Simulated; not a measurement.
**AlC₂ (doublet): from Hartree-Fock to the top rungs at distance C1–Al2 = 6.449 Å, cc-pVDZ**

Aim: climb from Hartree-Fock through coupled cluster and multireference methods for AlC₂ (doublet) at one geometry and basis, and see what each rung misses.

The runs use an electronic-structure code, Gaussian basis; cc-pVDZ, core rule «outside noble gas», up to 7 orbitals frozen.

The runs, in order: UHF; CCSD(T) on ROHF; CCSD(T) on UHF; BCCD(T) on ROHF; CISD; CCSDT(Q) on ROHF; CCSDT(Q) on UHF; CASSCF and MRCISD+Q, 3 electrons in 3 orbitals; CASSCF and NEVPT2, 3 electrons in 3 orbitals; CASSCF and MRCISD+Q, 9 electrons in 9 orbitals; CASSCF and NEVPT4(SD), 9 electrons in 9 orbitals; CASSCF and NEVPT2, 9 electrons in 9 orbitals.

47 further runs of the same task are left out: 18 for a known fault of the program, 1 for a mislabelled method, 20 that didn't finish, 8 set aside as unsound or not needed.

## 1. The system

The geometry derives from a PBE0/def2-TZVP stationary point (not a proven minimum). One bond is set to the value named and the two fragments are kept rigid.

3 atoms, charge 0, spin multiplicity 2.

Atoms are counted from 1 here; the program's logs count them from 0.

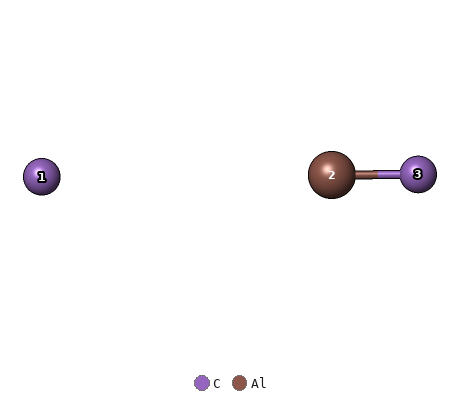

The geometry (carbon purple, aluminium brown); atoms are numbered from 1 in the order of the file.

In the tables R marks a restricted open-shell determinant and U an unrestricted one; 'frontier' is the active space of 9 electrons in 9 orbitals; 'pair' is the active space of 3 electrons in 3 orbitals; energies count from the table's Hartree-Fock row.

## 2. UHF

in.yaml reads:

```yaml
crystal:
  periodic: [false, false, false]
  atoms:
    - {symbol: C, position_ang: [0.000000, 0.000000, 4.939350]}
    - {symbol: Al, position_ang: [0.000000, 0.000000, -1.509650]}
    - {symbol: C, position_ang: [0.000000, 0.000000, -3.429700]}
basis:
  gaussian: {orbitals: cc-pVDZ}
magnetization: {spin_polarized: true, initial_magnetization: 1}
hamiltonian: {xc: hf}
output: {orbitals: {seedname: orbitals}}
```

Run with:

```bash
$ dft run in.yaml --threads 1 --pin off --events-out ev --progress --plain --max-ram 2393MiB
```

The program printed, cut to the lines that bear on the results:

```text
Functional definition: HF
  name "HF"
  cite "Fock, Z. Phys. 61, 126 (1930) doi:10.1007/BF01340294"
  parent pbe
[...]
448 factors; integrals over basis functions are off by at most 6.2e-4 eV
[...]
mean field -8635.14626132 eV, -317.3357719911 hartree, gradient 1.5e-6 eV, S^2 2.762454; 9 other end points of the search recorded, 0 dependent functions left out
reference -8635.14626132 eV, -317.3357719911 hartree; 13, 12 occupied and 33, 34 virtual orbitals, 448 factors
Total energy: -8635.14626132 eV, -317.3357719911 hartree
```

Wall time 1.8 s (1 thread of AMD EPYC 9R45, shared host).

From the report: ⟨S²⟩ of the determinant 2.762 (pure doublet: 0.75). The determinant is far from a pure spin state, so its energy mixes those of several spin states (harmless only where they are near-degenerate, as at dissociation).

## 3. CCSD(T) on ROHF

in.yaml: that of step 2 with these lines changed.

```diff
@@ -8,4 +8,3 @@
   gaussian: {orbitals: cc-pVDZ}
-magnetization: {spin_polarized: true, initial_magnetization: 1}
-hamiltonian: {xc: hf}
-output: {orbitals: {seedname: orbitals}}
+magnetization: {spin_polarized: false, initial_magnetization: 1}
+correlation: {method: ccsd_t, electrons: outside_noble_gas}
```

Launched as before.

The program printed, cut to the lines that bear on the results:

```text
Functional definition: HF
  name "HF"
  cite "Fock, Z. Phys. 61, 126 (1930) doi:10.1007/BF01340294"
  parent pbe
[...]
448 factors; integrals over basis functions are off by at most 6.2e-4 eV
[...]
mean field -8630.37095669 eV, -317.1602827828 hartree, gradient 2.2e-10 eV, S^2 0.750000; 35 other end points of the search recorded, 0 dependent functions left out
[...]
determinant -8630.37095669 eV, -317.1602827828 hartree, with singles and doubles -8637.26436274 eV, -317.4136107825 hartree
[...]
reference -8629.71759536 eV, -317.1362721968 hartree; 6, 5 occupied and 33, 34 virtual orbitals, 448 factors
second order -5.77154435 eV of doubles, -0.05867673 eV of singles
cycle   1  -8.02687572 eV  change    4.7e-6 eV  update   8.1e-6
[...]
cycle  13  -8.02688074 eV  change   -3.2e-6 eV  update   2.7e-6
perturbative correction -0.49965424 eV, -0.0183619548 hartree
WARN: in the space of 8 natural orbitals, full CI finds another state of this spin 3.507 eV below this run's state, or below the method's energy where it doesn't find this run's state
Total energy: -8638.24413034 eV, -317.4496165779 hartree
```

Run time: 17 s. Hardware: 1 thread of AMD EPYC 9R45, shared host.

From the report: correlation -8.5265 eV; T1 0.082; largest double amplitude 0.32. The report marks this result as in doubt.

## 4. CCSD(T) on UHF

in.yaml: that of step 3 with these lines changed.

```diff
@@ -8,3 +8,3 @@
   gaussian: {orbitals: cc-pVDZ}
-magnetization: {spin_polarized: false, initial_magnetization: 1}
+magnetization: {spin_polarized: true, initial_magnetization: 1}
 correlation: {method: ccsd_t, electrons: outside_noble_gas}
```

Same command.

The program printed, cut to the lines that bear on the results:

```text
Functional definition: HF
  name "HF"
  cite "Fock, Z. Phys. 61, 126 (1930) doi:10.1007/BF01340294"
  parent pbe
[...]
448 factors; integrals over basis functions are off by at most 6.2e-4 eV
[...]
mean field -8635.14626132 eV, -317.3357719911 hartree, gradient 1.7e-6 eV, S^2 2.762454; 58 other end points of the search recorded, 0 dependent functions left out
[...]
7 core orbitals not correlated: weight in the atoms' cores, before any rotation towards them, 1.000 or more for the frozen orbitals, at most 0.000 for the correlated occupied ones
reference -8635.14626132 eV, -317.3357719911 hartree; 6, 5 occupied and 33, 34 virtual orbitals, 448 factors
second order -4.23949916 eV of doubles, -0.00000000 eV of singles
cycle   1  -5.69934612 eV  change    7.8e-6 eV  update   3.3e-6
perturbative correction -0.14627289 eV, -0.0053754295 hartree
Total energy: -8640.99188033 eV, -317.5505945274 hartree
```

Wall time 15 s (1 thread of AMD EPYC 9R45, shared host).

From the report: ⟨S²⟩ of the determinant 2.762 (pure doublet: 0.75); correlation -5.8456 eV; T1 0.036; largest double amplitude 0.12. The determinant is far from a pure spin state, so its energy mixes those of several spin states (harmless only where they are near-degenerate, as at dissociation).

## 5. BCCD(T) on ROHF

in.yaml: that of step 4 with these lines changed.

```diff
@@ -8,3 +8,3 @@
   gaussian: {orbitals: cc-pVDZ}
-magnetization: {spin_polarized: true, initial_magnetization: 1}
-correlation: {method: ccsd_t, electrons: outside_noble_gas}
+magnetization: {spin_polarized: false, initial_magnetization: 1}
+correlation: {method: bccd_t, electrons: outside_noble_gas}
```

Same command.

The program printed, cut to the lines that bear on the results:

```text
Functional definition: HF
  name "HF"
  cite "Fock, Z. Phys. 61, 126 (1930) doi:10.1007/BF01340294"
  parent pbe
[...]
448 factors; integrals over basis functions are off by at most 6.2e-4 eV
[...]
mean field -8630.37095669 eV, -317.1602827828 hartree, gradient 2.2e-10 eV, S^2 0.750000; 35 other end points of the search recorded, 0 dependent functions left out
[...]
determinant -8630.37095669 eV, -317.1602827828 hartree, with singles and doubles -8637.26436274 eV, -317.4136107825 hartree
[...]
reference -8629.71759536 eV, -317.1362721968 hartree; 6, 5 occupied and 33, 34 virtual orbitals, 448 factors
second order -5.77154435 eV of doubles, -0.05867673 eV of singles
cycle   1  -7.85483959 eV  change    1.7e-1 eV  update   7.4e-2
[...]
cycle  29  -7.95325536 eV  change    4.1e-6 eV  update   1.2e-5
perturbative correction -0.52238820 eV, -0.0191974122 hartree
WARN: the results are in doubt because among natural orbitals the method converges to other amplitudes
Total energy: -8638.19323891 eV, -317.4477463524 hartree
In doubt: among natural orbitals the method converges to other amplitudes
```

Run time: 16 s. Hardware: 1 thread of AMD EPYC 9R45, shared host.

From the report: correlation -8.4756 eV; largest double amplitude 0.32. The program marks this result as in doubt; its last lines say why.

## 6. CISD

in.yaml: that of step 5 with these lines changed.

```diff
@@ -9,2 +9,2 @@
 magnetization: {spin_polarized: false, initial_magnetization: 1}
-correlation: {method: bccd_t, electrons: outside_noble_gas}
+correlation: {active_space: {ras: {orbitals: [5, 1, 33], electrons: 11, max_holes: 2, max_particles: 2}, fixed_orbitals: true}}
```

Same command.

The program printed, cut to the lines that bear on the results:

```text
Functional definition: HF
  name "HF"
  cite "Fock, Z. Phys. 61, 126 (1930) doi:10.1007/BF01340294"
  parent pbe
[...]
448 factors; integrals over basis functions are off by at most 6.2e-4 eV
[...]
mean field -8630.37095669 eV, -317.1602827828 hartree, gradient 2.2e-10 eV, S^2 0.750000; 35 other end points of the search recorded, 0 dependent functions left out
reference -8630.37095669 eV, -317.1602827828 hartree; 13, 12 occupied and 33, 34 virtual orbitals, 448 factors
state -8636.33141572 eV, -317.3793256120 hartree
Total energy: -8636.33141572 eV, -317.3793256120 hartree
```

It took 4.9 s on 1 thread of AMD EPYC 9R45, shared host.

From the report: 19,820 determinants.

## 7. CCSDT(Q) on ROHF

in.yaml: that of step 6 with these lines changed.

```diff
@@ -9,2 +9,2 @@
 magnetization: {spin_polarized: false, initial_magnetization: 1}
-correlation: {active_space: {ras: {orbitals: [5, 1, 33], electrons: 11, max_holes: 2, max_particles: 2}, fixed_orbitals: true}}
+correlation: {method: ccsdt_q, electrons: outside_noble_gas}
```

The command is unchanged.

The program printed:

```text
Functional definition: HF
  name "HF"
  cite "Fock, Z. Phys. 61, 126 (1930) doi:10.1007/BF01340294"
  parent pbe
  exchange = exact_x
  correlation = 0
803 factors; integrals over basis functions are off by at most 1.3e-7 eV
mean field evaluation 1: about -8586.2880 eV, gradient 5.5e1 eV
mean field evaluation 2: about -8586.2912 eV, gradient 5.5e1 eV
mean field evaluation 4: about -8455.1143 eV, gradient 1.3e2 eV
mean field evaluation 8: about -8621.3591 eV, gradient 2.3e1 eV
mean field evaluation 16: about -8626.2805 eV, gradient 1.6e-4 eV
mean field evaluation 32: about -8630.3661 eV, gradient 1.1e-1 eV
mean field evaluation 64: about -8537.5659 eV, gradient 8.4e1 eV
mean field evaluation 96: about -8630.3661 eV, gradient 1.8e-1 eV
mean field evaluation 128: about -8627.1069 eV, gradient 5.9e0 eV
mean field evaluation 160: about -8630.3710 eV, gradient 6.1e-4 eV
mean field evaluation 192: about -8629.7049 eV, gradient 1.1e-1 eV
mean field evaluation 224: about -8630.0830 eV, gradient 2.2e-5 eV
mean field evaluation 256: about -8630.3708 eV, gradient 3.7e-2 eV
mean field evaluation 288: about -8630.3153 eV, gradient 1.1e0 eV
mean field evaluation 320: about -8630.3704 eV, gradient 5.9e-2 eV
mean field evaluation 352: about -8630.3707 eV, gradient 1.1e-3 eV
mean field evaluation 384: about -8630.3304 eV, gradient 6.2e-1 eV
mean field evaluation 416: about -8630.3682 eV, gradient 7.7e-2 eV
mean field evaluation 448: about -8630.3706 eV, gradient 3.1e-2 eV
mean field evaluation 480: about -8630.3710 eV, gradient 7.7e-4 eV
mean field evaluation 512: about -8628.7036 eV, gradient 6.9e0 eV
mean field evaluation 544: about -8629.9978 eV, gradient 3.7e0 eV
mean field evaluation 576: about -8629.6666 eV, gradient 1.8e0 eV
mean field evaluation 608: about -8630.3707 eV, gradient 4.9e-6 eV
mean field evaluation 640: about -8629.7052 eV, gradient 1.0e-3 eV
mean field evaluation 672: about -8629.7058 eV, gradient 1.2e-2 eV
mean field evaluation 704: about -8630.0801 eV, gradient 3.3e-4 eV
mean field evaluation 736: about -8624.7504 eV, gradient 4.0e0 eV
mean field evaluation 768: about -8630.3596 eV, gradient 1.1e-4 eV
mean field evaluation 800: about -8630.3596 eV, gradient 7.3e-2 eV
mean field evaluation 832: about -8628.2469 eV, gradient 1.1e1 eV
mean field evaluation 864: about -8627.8789 eV, gradient 1.4e1 eV
mean field evaluation 896: about -8627.6205 eV, gradient 1.1e1 eV
mean field evaluation 928: about -8630.3710 eV, gradient 1.9e-2 eV
mean field evaluation 960: about -8630.3707 eV, gradient 1.3e-3 eV
mean field evaluation 992: about -8630.0801 eV, gradient 5.2e-3 eV
mean field evaluation 1024: about -8630.0837 eV, gradient 3.9e-4 eV
mean field evaluation 1056: about -8630.0664 eV, gradient 8.4e-1 eV
mean field evaluation 1088: about -8629.7175 eV, gradient 6.4e-2 eV
mean field evaluation 1120: about -8629.7052 eV, gradient 3.5e-4 eV
mean field evaluation 1152: about -8626.1764 eV, gradient 5.6e-1 eV
mean field evaluation 1184: about -8626.1659 eV, gradient 1.8e-1 eV
mean field evaluation 1216: about -8626.1633 eV, gradient 2.2e-3 eV
mean field evaluation 1248: about -8630.0786 eV, gradient 2.8e-1 eV
mean field evaluation 1280: about -8630.0830 eV, gradient 5.5e-3 eV
mean field evaluation 1312: about -8627.9086 eV, gradient 2.0e1 eV
mean field evaluation 1344: about -8624.7538 eV, gradient 3.0e0 eV
mean field evaluation 1376: about -8626.1633 eV, gradient 8.2e-1 eV
mean field evaluation 1408: about -8624.8516 eV, gradient 2.6e0 eV
mean field evaluation 1440: about -8630.0750 eV, gradient 1.1e0 eV
mean field evaluation 1472: about -8630.3706 eV, gradient 9.0e-2 eV
mean field evaluation 1504: about -8626.2366 eV, gradient 5.5e-1 eV
mean field evaluation 1536: about -8629.6583 eV, gradient 1.2e0 eV
mean field evaluation 1568: about -8630.0778 eV, gradient 7.7e-1 eV
mean field evaluation 1600: about -8630.0831 eV, gradient 9.3e-2 eV
mean field evaluation 1632: about -8624.8132 eV, gradient 3.0e-4 eV
mean field evaluation 1664: about -8630.3707 eV, gradient 1.1e-2 eV
mean field evaluation 1696: about -8630.3710 eV, gradient 7.1e-2 eV
mean field evaluation 1728: about -8626.1608 eV, gradient 3.0e-1 eV
mean field evaluation 1760: about -8629.7176 eV, gradient 2.9e-2 eV
mean field evaluation 1792: about -8629.7058 eV, gradient 7.4e-3 eV
mean field evaluation 1824: about -8623.2268 eV, gradient 3.4e1 eV
mean field evaluation 1856: about -8627.9760 eV, gradient 2.0e1 eV
mean field evaluation 1888: about -8629.8672 eV, gradient 2.2e0 eV
mean field evaluation 1920: about -8624.8159 eV, gradient 4.7e-3 eV
mean field evaluation 1952: about -8630.3485 eV, gradient 1.5e0 eV
mean field evaluation 1984: about -8630.3707 eV, gradient 5.4e-3 eV
mean field evaluation 2016: about -8625.2388 eV, gradient 1.6e1 eV
mean field evaluation 2048: about -8625.8445 eV, gradient 8.8e0 eV
mean field evaluation 2080: about -8629.7052 eV, gradient 8.2e-5 eV
mean field evaluation 2112: about -8629.6683 eV, gradient 1.0e0 eV
mean field evaluation 2144: about -8630.0830 eV, gradient 7.8e-3 eV
mean field evaluation 2176: about -8629.7176 eV, gradient 5.0e-4 eV
mean field evaluation 2208: about -8625.2991 eV, gradient 4.1e0 eV
mean field evaluation 2240: about -8624.8132 eV, gradient 1.1e-2 eV
mean field evaluation 2272: about -8630.3614 eV, gradient 1.3e0 eV
mean field evaluation 2304: about -8629.8376 eV, gradient 8.0e0 eV
mean field evaluation 2336: about -8630.3697 eV, gradient 2.4e-1 eV
mean field evaluation 2368: about -8626.2522 eV, gradient 3.1e-1 eV
mean field evaluation 2400: about -8630.3710 eV, gradient 6.9e-3 eV
mean field evaluation 2432: about -8630.3707 eV, gradient 2.4e-2 eV
mean field evaluation 2464: about -8630.0812 eV, gradient 2.7e-1 eV
mean field evaluation 2496: about -8630.0801 eV, gradient 1.4e-2 eV
mean field evaluation 2528: about -8629.7014 eV, gradient 1.0e0 eV
mean field evaluation 2560: about -8629.7058 eV, gradient 6.3e-4 eV
mean field evaluation 2592: about -8630.0800 eV, gradient 6.9e-2 eV
mean field evaluation 2624: about -8626.1538 eV, gradient 1.5e0 eV
mean field evaluation 2656: about -8626.1583 eV, gradient 7.1e-3 eV
mean field evaluation 2688: about -8630.3720 eV, gradient 1.6e-1 eV
mean field evaluation 2720: about -8630.3688 eV, gradient 5.0e-1 eV
mean field evaluation 2752: about -8630.0830 eV, gradient 1.5e-2 eV
mean field evaluation 2784: about -8629.9828 eV, gradient 2.9e0 eV
mean field evaluation 2816: about -8629.7176 eV, gradient 3.3e-3 eV
mean field evaluation 2848: about -8629.7052 eV, gradient 9.4e-3 eV
mean field evaluation 2880: about -8626.1296 eV, gradient 1.9e0 eV
mean field evaluation 2912: about -8626.1772 eV, gradient 1.7e0 eV
mean field evaluation 2944: about -8630.3710 eV, gradient 1.2e-2 eV
mean field evaluation 2976: about -8630.3734 eV, gradient 1.5e-1 eV
mean field evaluation 3008: about -8629.3874 eV, gradient 1.0e1 eV
mean field evaluation 3040: about -8630.0797 eV, gradient 1.3e-1 eV
mean field evaluation 3072: about -8629.6564 eV, gradient 2.7e0 eV
mean field evaluation 3104: about -8629.5928 eV, gradient 2.8e0 eV
mean field evaluation 3136: about -8626.1633 eV, gradient 1.5e-3 eV
mean field evaluation 3168: about -8625.8701 eV, gradient 8.6e0 eV
mean field evaluation 3200: about -8629.7058 eV, gradient 2.7e-6 eV
mean field -8630.37100005 eV, -317.1602843764 hartree, gradient 2.4e-10 eV, S^2 0.750000; 35 other end points of the search recorded, 0 dependent functions left out
[... 10 lines left out ...]
determinant -8630.37100005 eV, -317.1602843764 hartree, with singles and doubles -8637.26443241 eV, -317.4136133429 hartree
determinant -8630.37071248 eV, -317.1602738084 hartree, with singles and doubles -8637.26420316 eV, -317.4136049180 hartree
determinant -8630.35957309 eV, -317.1598644431 hartree, with singles and doubles -8637.25770363 eV, -317.4133660650 hartree
determinant -8630.08372470 eV, -317.1497272017 hartree, with singles and doubles -8637.32314097 eV, -317.4157708427 hartree
determinant -8630.08297243 eV, -317.1496995564 hartree, with singles and doubles -8637.32227325 eV, -317.4157389546 hartree
determinant -8630.08012104 eV, -317.1495947700 hartree, with singles and doubles -8637.32445750 eV, -317.4158192243 hartree
determinant -8629.71763322 eV, -317.1362735881 hartree, with singles and doubles -8637.62041603 eV, -317.4266954997 hartree
determinant -8629.70577899 eV, -317.1358379533 hartree, with singles and doubles -8637.60613510 eV, -317.4261706851 hartree
determinant -8629.70515764 eV, -317.1358151189 hartree, with singles and doubles -8637.60513641 eV, -317.4261339841 hartree
determinant -8626.28050290 eV, -317.0099613785 hartree, with singles and doubles -8634.48917779 eV, -317.3116246170 hartree
determinant -8626.17788702 eV, -317.0061903147 hartree, with singles and doubles -8633.79532327 eV, -317.2861259336 hartree
determinant -8630.37100005 eV, -317.1602843764 hartree, with singles and doubles -8637.34550095 eV, -317.4165925569 hartree
determinant -8630.37071248 eV, -317.1602738084 hartree, with singles and doubles -8637.34533699 eV, -317.4165865314 hartree
determinant -8630.35957309 eV, -317.1598644431 hartree, with singles and doubles -8637.34008837 eV, -317.4163936483 hartree
determinant -8630.08372470 eV, -317.1497272017 hartree, with singles and doubles -8637.42533396 eV, -317.4195263658 hartree
determinant -8630.08297243 eV, -317.1496995564 hartree, with singles and doubles -8637.42462587 eV, -317.4195003441 hartree
determinant -8630.08012104 eV, -317.1495947700 hartree, with singles and doubles -8637.42674342 eV, -317.4195781627 hartree
determinant -8629.71763322 eV, -317.1362735881 hartree, with singles and doubles -8637.74454444 eV, -317.4312571345 hartree
determinant -8629.70577899 eV, -317.1358379533 hartree, with singles and doubles -8637.73324547 eV, -317.4308419050 hartree
determinant -8629.70515764 eV, -317.1358151189 hartree, with singles and doubles -8637.73237297 eV, -317.4308098413 hartree
unrestricted determinant -8635.14630891 eV, -317.3357737401 hartree, S^2 2.7625
7 core orbitals not correlated: weight in the atoms' cores, before any rotation towards them, 1.000 or more for the frozen orbitals, at most 0.000 for the correlated occupied ones
[... 1 line left out ...]
second order -5.77159630 eV of doubles, -0.05867660 eV of singles
[... 329 lines left out ...]
the amplitudes didn't converge, or were refused; trying again from the screening CCSD amplitudes
[... 326 lines left out ...]
Error: not converged in 300 cycles: update norm 1.892e-3, energy change 3.556e-7 eV, smallest ratio of the change in the update to the step in singles and doubles: 1.3e-2
```

Run time: 4.8 min. Hardware: 1 thread of AMD EPYC 9R45, shared host; peak memory 0.68 GiB.

The run did not converge; it gives no energy for the table.

## 8. CCSDT(Q) on UHF

in.yaml: that of step 7 with these lines changed.

```diff
@@ -8,3 +8,3 @@
   gaussian: {orbitals: cc-pVDZ}
-magnetization: {spin_polarized: false, initial_magnetization: 1}
+magnetization: {spin_polarized: true, initial_magnetization: 1}
 correlation: {method: ccsdt_q, electrons: outside_noble_gas}
```

Launched as before.

The program printed, cut to the lines that bear on the results:

```text
Functional definition: HF
  name "HF"
  cite "Fock, Z. Phys. 61, 126 (1930) doi:10.1007/BF01340294"
  parent pbe
[...]
803 factors; integrals over basis functions are off by at most 1.3e-7 eV
[...]
mean field -8635.14630891 eV, -317.3357737401 hartree, gradient 3.2e-10 eV, S^2 2.762454; 63 other end points of the search recorded, 0 dependent functions left out
[...]
reference -8635.14630891 eV, -317.3357737401 hartree; 6, 5 occupied and 33, 34 virtual orbitals, 803 factors
second order -4.23952439 eV of doubles, -0.00000000 eV of singles
cycle   1  -5.17262821 eV  change   -9.3e-1 eV  update   9.7e-2
[...]
cycle  26  -5.89430491 eV  change    7.5e-8 eV  update   4.1e-7
perturbative correction -0.00936502 eV, -0.0003441581 hartree
Total energy: -8641.04997884 eV, -317.5527296084 hartree
```

It took 39 s on 1 thread of AMD EPYC 9R45, shared host; peak memory 0.39 GiB.

From the report: ⟨S²⟩ of the determinant 2.762 (pure doublet: 0.75); correlation -5.9037 eV; T1 0.041; largest double amplitude 0.13. The determinant is far from a pure spin state, so its energy mixes those of several spin states (harmless only where they are near-degenerate, as at dissociation).

[end of part 1 of 2]
